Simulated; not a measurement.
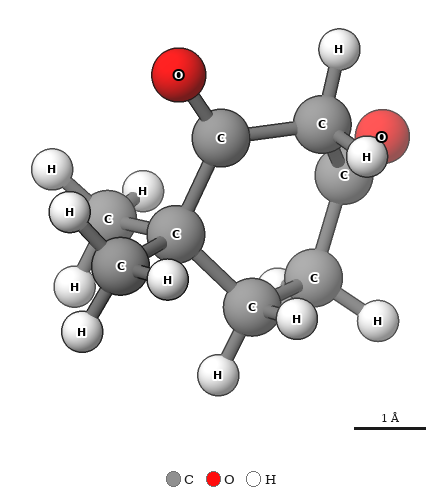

*The structure as given in the input (ball-and-stick view, seen at a tilt).*

Bond lengths as drawn: C–C 1.51 to 1.53 Å, C–H 1.09 to 1.10 Å and C–O 1.20 Å.

# Molecular dynamics, with input and output: C$_{8}$H$_{12}$O$_{2}$ (part 1 of 2)

C$_{8}$H$_{12}$O$_{2}$, computed with RKS BLYP/def2-SVP.

The geometry comes from this level: PBE0-D4/def2-TZVP. Figures and captions count atoms from 1; the log counts them from 0 in places.

### Output
```
Functional definition: BLYP
  name "BLYP"
  cite "Becke, Phys. Rev. A 38, 3098 (1988) doi:10.1103/PhysRevA.38.3098"
  cite "Lee, Yang & Parr, Phys. Rev. B 37, 785 (1988) doi:10.1103/PhysRevB.37.785"
  parameter beta = 0.0042
  parameter a = 0.04918
  parameter b = 0.132
  parameter c = 0.2533
  parameter d = 0.349
  exchange = b88_x(beta = beta)
  correlation = lyp_c(a = a, b = b, c = c, d = d)
2246 factors; their error is unknown
mean field evaluation 1: about -12549.4651 eV, gradient 9.6e1 eV
mean field evaluation 2: about -12518.6467 eV, gradient 1.5e2 eV
mean field evaluation 4: about -12570.8049 eV, gradient 1.5e1 eV
mean field evaluation 8: about -12571.2769 eV, gradient 2.7e-1 eV
mean field evaluation 16: about -12571.1612 eV, gradient 4.2e-3 eV
mean field -12571.16115381 eV, -461.9816513635 hartree, gradient 3.7e-5 eV, S^2 0.000000; 0 other end points of the search recorded, 0 dependent functions left out
the calculation of the forces begins
reference -12571.16151063 eV, -461.9816644765 hartree; 38, 38 occupied and 162, 162 virtual orbitals, 2246 factors
md step     0: t =     0.00 fs  T =   286.4 K  F+E_penalty+E_count = -12571.16115381 eV  E_kin = 0.814338 eV  (32 SCF iters)
these checks for a lower state are left out or cut short: starts, cluster_reference, orbital_swaps, neighbouring_geometries, increment
2246 factors; their error is unknown
mean field -12571.08568034 eV, -461.9788777646 hartree, gradient 1.5e-5 eV, S^2 0.000000; 0 other end points of the search recorded, 0 dependent functions left out
the calculation of the forces begins
reference -12571.08603732 eV, -461.9788908834 hartree; 38, 38 occupied and 162, 162 virtual orbitals, 2246 factors
md step     1: t =     1.00 fs  T =   272.6 K  F+E_penalty+E_count = -12571.08568034 eV  E_kin = 0.775266 eV  (33 SCF iters)
[... from here on the SCF iterations and repeated set-up lines of each step are left out, up to the last step ...]
md step     2: t =     2.00 fs  T =   235.6 K  F+E_penalty+E_count = -12570.95481818 eV  E_kin = 0.669938 eV  (33 SCF iters)
md step     3: t =     3.00 fs  T =   235.1 K  F+E_penalty+E_count = -12570.89529760 eV  E_kin = 0.668621 eV  (33 SCF iters)
md step     4: t =     4.00 fs  T =   214.1 K  F+E_penalty+E_count = -12570.89212324 eV  E_kin = 0.608834 eV  (33 SCF iters)
md step     5: t =     5.00 fs  T =   205.5 K  F+E_penalty+E_count = -12570.84749023 eV  E_kin = 0.584460 eV  (32 SCF iters)
md step     6: t =     6.00 fs  T =   169.9 K  F+E_penalty+E_count = -12570.75177304 eV  E_kin = 0.483191 eV  (34 SCF iters)
md step     7: t =     7.00 fs  T =   144.9 K  F+E_penalty+E_count = -12570.66710258 eV  E_kin = 0.412003 eV  (34 SCF iters)
md step     8: t =     8.00 fs  T =   136.1 K  F+E_penalty+E_count = -12570.64773911 eV  E_kin = 0.387153 eV  (34 SCF iters)
md step     9: t =     9.00 fs  T =   165.3 K  F+E_penalty+E_count = -12570.72529848 eV  E_kin = 0.470090 eV  (34 SCF iters)
md step    10: t =    10.00 fs  T =   221.9 K  F+E_penalty+E_count = -12570.86228280 eV  E_kin = 0.630898 eV  (34 SCF iters)
md step    11: t =    11.00 fs  T =   230.6 K  F+E_penalty+E_count = -12570.96305519 eV  E_kin = 0.655711 eV  (33 SCF iters)
md step    12: t =    12.00 fs  T =   236.8 K  F+E_penalty+E_count = -12570.96070564 eV  E_kin = 0.673477 eV  (33 SCF iters)
md step    13: t =    13.00 fs  T =   218.5 K  F+E_penalty+E_count = -12570.90843007 eV  E_kin = 0.621455 eV  (33 SCF iters)
md step    14: t =    14.00 fs  T =   215.1 K  F+E_penalty+E_count = -12570.91443508 eV  E_kin = 0.611585 eV  (33 SCF iters)
md step    15: t =    15.00 fs  T =   227.3 K  F+E_penalty+E_count = -12570.95779148 eV  E_kin = 0.646430 eV  (33 SCF iters)
md step    16: t =    16.00 fs  T =   235.7 K  F+E_penalty+E_count = -12570.94419589 eV  E_kin = 0.670125 eV  (33 SCF iters)
md step    17: t =    17.00 fs  T =   211.4 K  F+E_penalty+E_count = -12570.85970937 eV  E_kin = 0.601182 eV  (33 SCF iters)
md step    18: t =    18.00 fs  T =   183.5 K  F+E_penalty+E_count = -12570.77050994 eV  E_kin = 0.521780 eV  (33 SCF iters)
md step    19: t =    19.00 fs  T =   159.5 K  F+E_penalty+E_count = -12570.72154277 eV  E_kin = 0.453702 eV  (56 SCF iters)
md step    20: t =    20.00 fs  T =   145.7 K  F+E_penalty+E_count = -12570.72503875 eV  E_kin = 0.414434 eV  (34 SCF iters)
md step    21: t =    21.00 fs  T =   160.0 K  F+E_penalty+E_count = -12570.75635919 eV  E_kin = 0.455061 eV  (35 SCF iters)
md step    22: t =    22.00 fs  T =   167.8 K  F+E_penalty+E_count = -12570.76238367 eV  E_kin = 0.477061 eV  (33 SCF iters)
md step    23: t =    23.00 fs  T =   164.4 K  F+E_penalty+E_count = -12570.72839029 eV  E_kin = 0.467572 eV  (34 SCF iters)
md step    24: t =    24.00 fs  T =   159.4 K  F+E_penalty+E_count = -12570.69849889 eV  E_kin = 0.453282 eV  (34 SCF iters)
md step    25: t =    25.00 fs  T =   160.5 K  F+E_penalty+E_count = -12570.71511739 eV  E_kin = 0.456308 eV  (34 SCF iters)
md step    26: t =    26.00 fs  T =   170.4 K  F+E_penalty+E_count = -12570.74453984 eV  E_kin = 0.484627 eV  (33 SCF iters)
md step    27: t =    27.00 fs  T =   167.4 K  F+E_penalty+E_count = -12570.73872290 eV  E_kin = 0.476098 eV  (33 SCF iters)
md step    28: t =    28.00 fs  T =   148.8 K  F+E_penalty+E_count = -12570.69716917 eV  E_kin = 0.423230 eV  (33 SCF iters)
md step    29: t =    29.00 fs  T =   133.9 K  F+E_penalty+E_count = -12570.65829205 eV  E_kin = 0.380680 eV  (33 SCF iters)
these checks for a lower state are left out or cut short: starts, cluster_reference, orbital_swaps, neighbouring_geometries, increment
2246 factors; their error is unknown
mean field evaluation 256: about -12570.7787 eV, gradient 1.1e-2 eV
mean field -12570.65725092 eV, -461.9631332738 hartree, gradient 2.3e-5 eV, S^2 0.000000; 0 other end points of the search recorded, 0 dependent functions left out
the calculation of the forces begins
reference -12570.65761018 eV, -461.9631464762 hartree; 38, 38 occupied and 162, 162 virtual orbitals, 2246 factors
2246 factors; their error is unknown
mean field evaluation 288: about -12570.6573 eV, gradient 1.4e-4 eV
mean field -12570.65725092 eV, -461.9631332738 hartree, gradient 2.3e-5 eV, S^2 0.000000; 1 other end points of the search recorded, 0 dependent functions left out
the calculation of the forces begins
reference -12570.65761018 eV, -461.9631464762 hartree; 38, 38 occupied and 162, 162 virtual orbitals, 2246 factors
md step    30: t =    30.00 fs  T =   142.8 K  F+E_penalty+E_count = -12570.65725092 eV  E_kin = 0.406146 eV  (55 SCF iters)
```

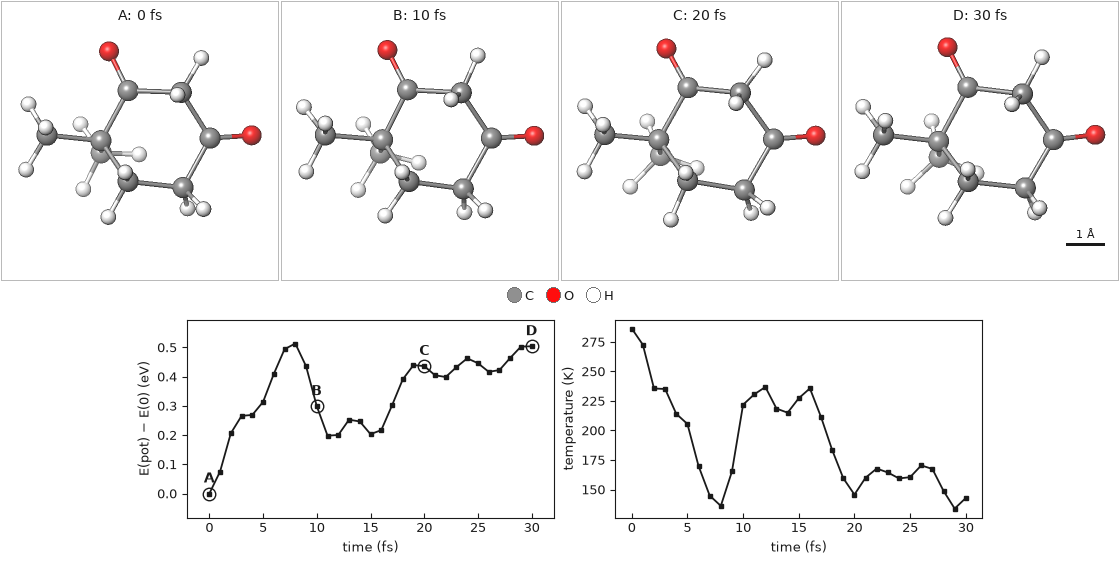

*Frames of the molecular dynamics (ball-and-stick, seen at a tilt) above the curves, on which the letters mark them.*

The trajectory kept here has 31 frames over 30 fs. The temperature starts at 286 K, ranges from 134 to 286 K and averages 171 K over the second half. The potential energy ends 0.504 eV above its first value. After an unweighted best fit of the last frame on the first, the root-mean-square displacement is 0.21 Å, and H15 has moved furthest (0.46 Å).

```
Total energy: -12570.65761018 eV, -461.9631464762 hartree
Atom 0 at    -0.317961    -2.054464    -1.012032 Å, force    -0.804359     0.795328     0.122330 eV/Å
Atom 1 at    -0.371344    -0.674677    -0.281478 Å, force    -0.257452     0.327838     0.962272 eV/Å
Atom 2 at    -1.884240    -0.249987     0.019786 Å, force    -0.389398    -1.311721     0.340880 eV/Å
Atom 3 at     0.319909     0.460055    -1.117790 Å, force    -0.973623    -0.394104    -0.105545 eV/Å
Atom 4 at     0.369592     1.873815    -0.398710 Å, force     0.574443    -0.170964    -1.800369 eV/Å
Atom 5 at     0.816218     1.836955     1.030207 Å, force     0.858396    -0.997497     1.200840 eV/Å
Atom 6 at     0.761553     2.758922     1.833827 Å, force    -0.164916    -0.273629    -0.484937 eV/Å
Atom 7 at     1.413626     0.428290     1.401432 Å, force    -0.599810    -0.783970     0.057694 eV/Å
Atom 8 at     0.429070    -0.808953     1.149721 Å, force    -0.455126     0.047983    -0.894888 eV/Å
Atom 9 at     0.318490    -1.797940     1.868472 Å, force     0.251724     1.261103    -0.488623 eV/Å
Atom 10 at     0.734972    -2.335439    -1.109753 Å, force     0.322191    -0.304618    -0.542750 eV/Å
Atom 11 at    -0.815040    -2.837789    -0.417262 Å, force    -0.021632    -0.055899     0.259697 eV/Å
Atom 12 at    -0.894453    -1.994558    -1.983906 Å, force     0.725012    -0.046251     0.375803 eV/Å
Atom 13 at    -2.567315    -0.510524    -0.895845 Å, force     0.944015     0.425770     1.311200 eV/Å
Atom 14 at    -1.965703     0.845440     0.245554 Å, force    -0.111011    -0.518029    -0.053239 eV/Å
Atom 15 at    -2.254292    -0.858168     0.955058 Å, force     0.324244     0.924065    -1.474745 eV/Å
Atom 16 at     1.379880     0.151749    -1.308585 Å, force    -0.410054     0.093444    -0.253630 eV/Å
Atom 17 at    -0.244057     0.483254    -2.117689 Å, force     0.746718     0.365741     0.860073 eV/Å
Atom 18 at     1.159857     2.369764    -1.031542 Å, force    -0.220888     0.350645     0.625040 eV/Å
Atom 19 at    -0.504442     2.539394    -0.459598 Å, force    -0.388775    -0.107653    -0.247462 eV/Å
Atom 20 at     1.851118     0.341630     2.413894 Å, force    -0.073178     0.265266    -0.036761 eV/Å
Atom 21 at     2.195084     0.217822     0.632125 Å, force     0.123478     0.107152     0.267120 eV/Å
Dipole moment:     0.031054    -0.023207    -0.732146 e Å
```

### Trajectory as extended XYZ (Å, eV, eV/Å), 10 of the 31 frames kept, from step=0 to step=30
```
22
Properties=species:S:1:pos:R:3:forces:R:3 step=0 time_fs=0.0 energy=-12571.16115 temperature=286.4
C    -0.2781   -1.9800   -0.9993   -0.0333  -0.0889  -0.0769
C    -0.3212   -0.6470   -0.2642    0.0105  -0.0039  -0.1133
C    -1.7726   -0.3001    0.0906   -0.1035   0.0194   0.0017
C     0.3150    0.4545   -1.1161   -0.0126   0.0931  -0.1401
C     0.3635    1.8074   -0.4195    0.0063  -0.0638  -0.1762
C     0.8086    1.7192    1.0225    0.1645  -0.4721  -0.3950
O     0.7473    2.6549    1.7769   -0.1186   1.3293   1.0605
C     1.3275    0.3711    1.4571    0.0821   0.0114  -0.0090
C     0.4193   -0.7783    1.0650    0.2306   0.5541  -0.3996
O     0.2823   -1.7318    1.7852   -0.2316  -1.3637   1.0311
H     0.7434   -2.2387   -1.2899    0.4903  -0.1619  -0.1549
H    -0.6618   -2.7787   -0.3643   -0.1723  -0.4203   0.2975
H    -0.8857   -1.9284   -1.9063   -0.2803  -0.0253  -0.4579
H    -2.3520   -0.1562   -0.8253   -0.3361   0.0783  -0.4247
H    -1.8533    0.6119    0.6872   -0.0960   0.4144   0.2916
H    -2.2206   -1.1128    0.6639   -0.2596  -0.3777   0.2923
H     1.3278    0.1419   -1.3940    0.4663  -0.1330  -0.1554
H    -0.2398    0.5408   -2.0547   -0.2306   0.0452  -0.4924
H     1.0525    2.4879   -0.9301    0.3194   0.3655  -0.2668
H    -0.6065    2.3107   -0.4260   -0.4529   0.2978  -0.0214
H     1.5340    0.3500    2.5254    0.1300  -0.0108   0.5353
H     2.2704    0.2013    0.9160    0.4274  -0.0869  -0.2265
22
Properties=species:S:1:pos:R:3:forces:R:3 step=3 time_fs=3.0 energy=-12570.89530 temperature=235.1
C    -0.2781   -2.0022   -1.0091    0.6545   0.1067   0.7424
C    -0.3276   -0.6227   -0.2316    0.2222  -1.6608  -1.2243
C    -1.7849   -0.3160    0.0907    1.4070   1.6954   0.9032
C     0.3238    0.4636   -1.1206    0.4190  -0.9445   1.0340
C     0.3710    1.8026   -0.4206   -0.5054   0.9325  -1.0135
C     0.7997    1.7260    1.0270    0.4342   0.2021   0.1634
O     0.7469    2.6779    1.7813   -0.1389   0.4122   0.4026
C     1.3382    0.3754    1.4443    0.8155  -0.7828   0.6578
C     0.4196   -0.7802    1.0588    0.0359  -0.0234   0.7068
O     0.2806   -1.7434    1.7906   -0.0020  -0.4207   0.3261
H     0.8102   -2.2486   -1.2386   -0.9688   0.0255  -0.1087
H    -0.6994   -2.8217   -0.3724    0.2324   0.3170  -0.2203
H    -0.8993   -1.9079   -1.9152    0.1685  -0.1327  -0.3024
H    -2.2952   -0.1829   -0.8116   -1.3603   0.1785  -2.0312
H    -1.8280    0.6609    0.6070   -0.3459  -0.0174   0.3087
H    -2.2545   -1.0614    0.6776   -0.6437  -1.2011   0.9912
H     1.3401    0.1084   -1.3842    0.0299   0.0639  -0.1713
H    -0.2749    0.4662   -2.0049   -0.4822   0.4133  -1.3819
H     1.0592    2.4943   -0.9653   -0.0706   0.0050   0.2254
H    -0.6376    2.2830   -0.5037    0.3666   0.1048   0.3018
H     1.5613    0.2669    2.5476    0.0565   0.3782  -0.8046
H     2.2641    0.1444    0.8254   -0.3246   0.3483   0.4948
22
Properties=species:S:1:pos:R:3:forces:R:3 step=7 time_fs=7.0 energy=-12570.66710 temperature=144.9
C    -0.2768   -2.0239   -1.0127   -0.2853   1.0154   0.3989
C    -0.3406   -0.6112   -0.2054    0.5924  -2.3720  -1.9723
C    -1.7894   -0.3204    0.0944   -1.9906   0.7235  -0.9703
C     0.3372    0.4714   -1.1165   -1.5320  -1.7709  -1.2065
C     0.3716    1.8109   -0.4402   -0.3590   0.8451  -0.4804
C     0.7916    1.7416    1.0329    0.5469   0.9935   0.5948
O     0.7447    2.7134    1.7901   -0.1237  -0.8311  -0.4886
C     1.3568    0.3815    1.4346    0.0821  -1.0153  -0.1881
C     0.4243   -0.7871    1.0622   -0.3459  -0.6128   1.6260
O     0.2769   -1.7639    1.8018    0.3185   0.6523  -0.4101
H     0.7935   -2.2705   -1.1907   -0.2734  -0.0875  -0.3545
H    -0.7238   -2.8436   -0.4181    0.0550   0.1196   0.1124
H    -0.8911   -1.9068   -1.9500    0.6359  -0.1482   0.2927
H    -2.3441   -0.2251   -0.9469    0.5873  -0.2795   1.6817
H    -1.8328    0.7079    0.5279   -0.5099  -0.3511   0.2516
H    -2.3401   -1.0805    0.7647    0.8281   0.8702  -0.7743
H     1.3312    0.0628   -1.3981   -0.0006   0.2721  -0.0927
H    -0.3403    0.4174   -2.0650    1.1953   0.6202   0.9450
H     1.0447    2.5156   -0.9707    0.1590   0.0792   0.1088
H    -0.6353    2.2675   -0.5676    0.1454   0.2303   0.4656
H     1.6249    0.2097    2.4903    0.2312   0.5429   0.0480
H     2.2155    0.1134    0.7547    0.0433   0.5043   0.4124
```

The run behind this (22 atoms in its input) took 46 s (wall time) on one NVIDIA H100 GPU, with 5 threads of AMD EPYC 7R13. The command was `dft run in.yaml --threads 5 --pin off --events-out ev --progress --plain --max-ram 66560MiB --backend cuda --devices 0, --max-vram 37GiB`. The host and GPU were shared with other jobs. The program was a development build.
